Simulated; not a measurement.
# Single-point calculation, with input and output: WO3 (charge +0.2)

WO3 (Pm-3m, 4 atoms in the cell, total charge +0.2), computed with DFT PBE+U, scalar-relativistic, plane waves, PAW, Ueff = 6.2 eV on W d, no spin polarisation.

The structure derives from a Materials Project entry. Figures and captions count atoms from 1; the log counts them from 0 in places.

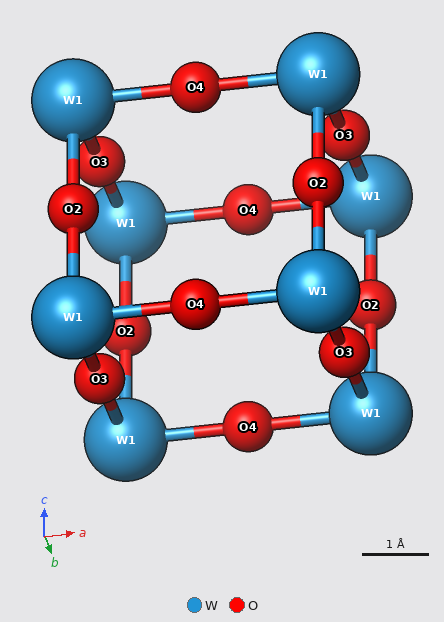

*The structure (ball-and-stick view of the cell of the calculation, seen at an oblique angle; atoms are numbered from 1 in the order of the input).*

Near neighbours in the crystal (not all of them lie inside the picture): W has 6 O at 1.90 Å; O has 2 W at 1.90 Å.

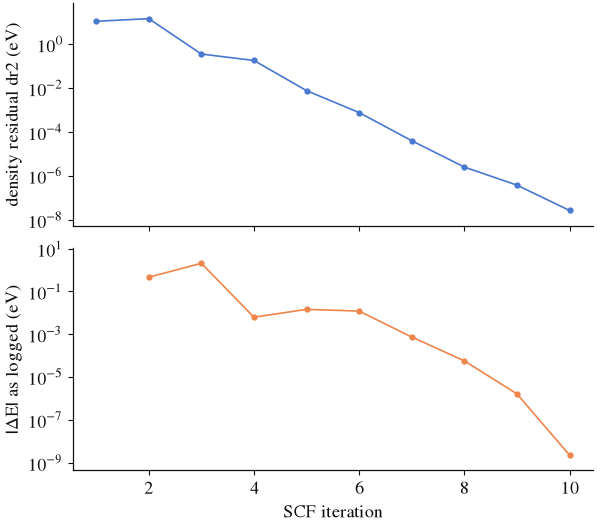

*Convergence of the self-consistent field: density residual dr2 and size of the energy change against the SCF iteration.*

The residual falls almost steadily, with no more than small rises.

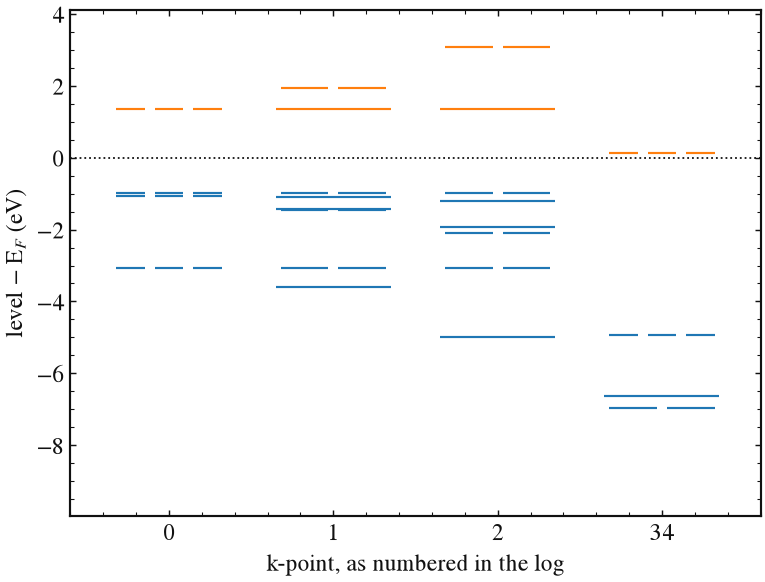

*Kohn–Sham levels near the Fermi level (dotted) at the few k-points that the log prints; levels within 0.02 eV of each other stand side by side.*

The system is metallic on the full mesh.

The input and output of the run follow.

## Input
```yaml
crystal:
  lattice:
    - [3.80620475, 0.0, 0.0]
    - [0.0, 3.80620475, 0.0]
    - [0.0, 0.0, 3.80620475]
  atoms:
    - { symbol: W, position: [0.0, 0.0, 0.0] }
    - { symbol: O, position: [0.0, 0.0, 0.5] }
    - { symbol: O, position: [0.0, 0.5, 0.0] }
    - { symbol: O, position: [0.5, 0.0, 0.0] }
total_charge: 0.2
basis:
  ecutwfc: 420
  fft_grid_basis: typed
kpoints:
  mp_grid: { grid: [8, 8, 8] }
hamiltonian:
  xc: pbe
  hubbard: { sites: [{ species: W, l: d, u_eff: 6.2 }] }
scf:
  occupations: { method: gaussian, width: 0.05 }
output:
  forces: true
  stress: true
  eigenvalues: true
  bader: true
  write_density: true
  volumetric_format: npy
```

Command:
```bash
dft run input.yaml --threads 1 --pin off --max-ram 2560MiB --backend cpu --events-out ev --progress --plain --runs-dir out
```

## Output
```
W: projections on atomic orbitals take those of the free atom [Kr 4d10 4f14] 5s2 5p6 5d4 6s2, of charge +0.00 (hamiltonian.pseudopotentials.projection_atoms); the dataset's partial waves leave at most 6.5e-5 of an orbital's norm unspanned inside its sphere
O: projections on atomic orbitals take those of the free atom [He] 2s2 2p4, of charge +0.00 (hamiltonian.pseudopotentials.projection_atoms); the dataset's partial waves leave at most 1.9e-8 of an orbital's norm unspanned inside its sphere
Engine: dft, aarch64-unknown-linux-gnu
Pseudopotentials: kind: paw
Pseudopotential: W, paw, valence charge 14, recommended cutoff 420 eV (normal), W.paw
Pseudopotential: O, paw, valence charge 6, recommended cutoff 420 eV (normal), O.paw
Functional definition: PBE
  parameter kappa = 0.804
  parameter beta = 0.06672455060314922
  exchange = pbe_x(kappa = kappa, mu = beta*pi^2/3)
  correlation = pbe_c(beta = beta)
Crystal: 4 atoms, lattice volume = 55.141 Å³
Basis set: ecut = 420 eV, 1045 PW (Γ), exchange–correlation on 54×54×54 points (8 copies of the dense FFT grid, shifted against one another)
Bands: 20, of which v1, the nominal top of the filled ones, is band 16 counted from 1 (15 counted from 0)
Symmetry: 48 space group operations
Space group: Pm-3m (ITA 221), of the structure as read, at distance tolerance 3.8e-5 Å
k-points: 35 of 512
Non-local potential: W, projectors of the file, l = 0: 3, l = 1: 2, l = 2: 2, l = 3: 1
Non-local potential: O, projectors of the file, l = 0: 2, l = 1: 2, l = 2: 1
PAW form: soft (Blöchl's): semilocal exchange-correlation on the pseudo side does not see the compensation charge
PAW one-centre angular grid: W, 590 points (default); XC on 64 Gauss nodes
PAW one-centre angular grid: O, 110 points (default); XC on 64 Gauss nodes
Initial density: superposition of atomic densities (chi_scale 0.1, normalization cell, long waves of neutral atoms scaled as one to the charged cell's electrons under a Hubbard term (reshape's long-wave potential 0.00 eV rms, cloud 2.28 Å wide))
Initial wavefunctions: pseudopotential atomic-orbital guess
Functional: x = pbe(κ = 0.804, μ = 0.2195149727645171), c = pbe(β = 0.06672455060314922)
SCF iter   1: F=—  HF=-12084.896008 eV  |F-HF|=—  |Δ(HF+E_count)|=         —  Δρ=1.44e-1  dr2=1.10e1  ethr=3.10e-3  ⟨swp⟩=6.1  Hψ=3346  notcnv=0
preconditioner: auto → LDOS  [metal: Δε(μ)=0.024 eV  Ē_g=12.849 eV  σ=0.050 eV  W_gap=0.26  n_scr=18 (ndim 8)  ℏωp=24.4 eV  f_vac=0.117  D(μ)=3.45/eV (n_scr^D=32)  β→1.0]
SCF iter   2: F=—  HF=-12084.431358 eV  |F-HF|=—  |Δ(HF+E_count)|=   4.65e-1  Δρ=1.34e-1  dr2=1.45e1  ethr=3.10e-3  ⟨swp⟩=4.1  Hψ=2103  notcnv=0
SCF iter   3: F=—  HF=-12082.364426 eV  |F-HF|=—  |Δ(HF+E_count)|=    2.07e0  Δρ=3.11e-2  dr2=3.55e-1  ethr=3.10e-3  ⟨swp⟩=3.0  Hψ=1799  notcnv=0
SCF iter   4: F=—  HF=-12082.358159 eV  |F-HF|=—  |Δ(HF+E_count)|=   6.27e-3  Δρ=2.01e-2  dr2=1.81e-1  ethr=1.12e-3  ⟨swp⟩=2.2  Hψ=1189  notcnv=0
SCF iter   5: F=—  HF=-12082.372756 eV  |F-HF|=—  |Δ(HF+E_count)|=   1.46e-2  Δρ=6.86e-3  dr2=7.66e-3  ethr=5.71e-4  ⟨swp⟩=2.5  Hψ=1194  notcnv=0
SCF iter   6: F=—  HF=-12082.384844 eV  |F-HF|=—  |Δ(HF+E_count)|=   1.21e-2  Δρ=1.79e-3  dr2=7.69e-4  ethr=2.41e-5  ⟨swp⟩=2.1  Hψ=1189  notcnv=0
SCF iter   7: F=—  HF=-12082.385587 eV  |F-HF|=—  |Δ(HF+E_count)|=   7.43e-4  Δρ=5.33e-4  dr2=4.01e-5  ethr=2.42e-6  ⟨swp⟩=2.3  Hψ=1059  notcnv=0
SCF iter   8: F=—  HF=-12082.385644 eV  |F-HF|=—  |Δ(HF+E_count)|=   5.75e-5  Δρ=8.84e-5  dr2=2.54e-6  ethr=1.26e-7  ⟨swp⟩=2.0  Hψ=1083  notcnv=0
SCF iter   9: F=—  HF=-12082.385646 eV  |F-HF|=—  |Δ(HF+E_count)|=   1.64e-6  Δρ=2.71e-5  dr2=3.83e-7  ethr=7.98e-9  ⟨swp⟩=2.5  Hψ=1073  notcnv=0
SCF iter  10: F=-12082.385646 eV  HF=-12082.385646 eV  |F-HF|=1.13e-8  |Δ(HF+E_count)|=   2.27e-9  Δρ=8.40e-6  dr2=2.69e-8  ethr=3.14e-10  ⟨swp⟩=5.0  Hψ=2567  notcnv=0
SCF 1 converged in 10 iterations: F = -12082.385646 eV  dr2 = 2.69e-8
  greatest PAW one-centre occupation: 1.000 electrons in one spin orbital (limit 2), on the W atom at site 0 (counted from 0), in its partial waves of l = 0
SCF converged after 10 iterations
Free energy (F): -12082.385646 eV
Harris-Foulkes:  -12082.385646 eV  (|F-HF|=1.13e-8)
Internal energy: -12082.381622 eV  (E = F + TS)
E sigma→0 (E₀):  -12082.383634 eV
Entropy (-TS):   -0.004023 eV (-1.006 meV/atom)
Fermi energy:    6.021566 eV
--- Per-component energies (eV) ---
  E_band       = -355.194495
  E_kinetic    = 965.964614
  E_local      = -2711.311572  (includes V_loc(G=0)·N_el)
  E_nonlocal   = 139.480492
  E_hartree    = 995.566201
  E_xc         = -483.199278
  E_vxc        = -514.239128  (∫ρ·V_xc dr)
  E_hubbard    = 6.949251  (on-site DFT+U / exact-exchange correction)
  E_vhub       = 3.292377  (the Hubbard potential's part of the band-sum identity)
  E_paw        = -9034.790931  (= ΣΔE_a)
  E_vpaw       = -229.519757  (= ΣTr[D̂ρ^β])
  E_aug_tail   = 0.007437  (compensation charges beyond the density's cutoff)
  E_ewald      = -1961.047836
  E_smearing   = -0.004023  (= −TS)
  E_closure    = 0.000000  (closes the sum)
  E_deformation_potential = 2.840889  (in the stress; not in F)
  Σ components = -12082.385646   (vs F -12082.385646, Δ=0.00e0)
--- Forces (eV/Å), atoms counted from 1 ---
  atom   1  W      0.00000000     0.00000000    -0.00000000
  atom   2  O      0.00000000    -0.00000000    -0.00000000
  atom   3  O      0.00000000    -0.00000000    -0.00000000
  atom   4  O      0.00000000    -0.00000000    -0.00000000
  max |Σ_I F_I| component: 1.37e-29 eV/Å
--- Stress (GPa, compression-positive) ---
        4.678374       0.000000       0.000000
       -0.000000       4.678374       0.000000
        0.000000       0.000000       4.678374
  P = ⅓ Tr σ = 4.6784 GPa (46.784 kbar)
--- Band table (eV; the first three rows and the last of 35) ---
  k-point 0: bands = ["-69.5473", "-33.6734", "-33.6734", "-33.6734", "-12.3565", "-11.3961", "-11.3961", "2.9593", "2.9593", "2.9593", "4.9693", "4.9693", "4.9693", "5.0504", "5.0504", "5.0504", "7.3628", "7.3628", "7.3628", "11.6661"]
  k-point 1: bands = ["-69.5472", "-33.6831", "-33.6730", "-33.6730", "-12.2791", "-11.3934", "-11.2967", "2.4295", "2.9581", "2.9581", "4.5700", "4.5700", "4.6006", "4.9249", "5.0260", "5.0260", "7.3700", "7.9716", "7.9716", "11.6703"]
  k-point 2: bands = ["-69.5468", "-33.7065", "-33.6718", "-33.6718", "-12.1324", "-11.3871", "-10.9806", "1.0223", "2.9483", "2.9483", "3.9181", "3.9181", "4.0824", "4.8218", "5.0314", "5.0314", "7.3873", "9.1074", "9.1074", "11.6806"]
  k-point 34: bands = ["-69.5467", "-33.7326", "-33.7326", "-33.7326", "-10.2674", "-10.2674", "-10.2674", "-0.9552", "-0.9552", "-0.6051", "1.0774", "1.0774", "1.0774", "6.1418", "6.1418", "6.1418", "11.7749", "11.7749", "11.7749", "15.4928"]
Occupation matrices written to [file]
--- Bader charges: 4 sites ---
  site symbol  charge [e]  shift [e]
     0      W      3.3101     0.0068
     1      O     -1.0367     0.0023
     2      O     -1.0367     0.0023
     3      O     -1.0367     0.0023
  estimated error of the sums over rays = 1.9e-4 e
```

## Summary

```csv
quantity,value
outcome,converged
space group (tolerance 0.01 Å),Pm-3m (221)
electrons treated,31.800
free energy,−12082.3856 eV
Fermi energy,6.022 eV
gap on the k-point mesh,none (metallic)
pressure,4.68 GPa
largest force (length of the vector),under 0.001 eV/Å
hardware,"1 thread of Arm Neoverse V1, 24 GiB of memory available, shared host"
wall time,42 s
peak memory,0.34 GiB
```

Spin–orbit coupling is left out, which matters for W.
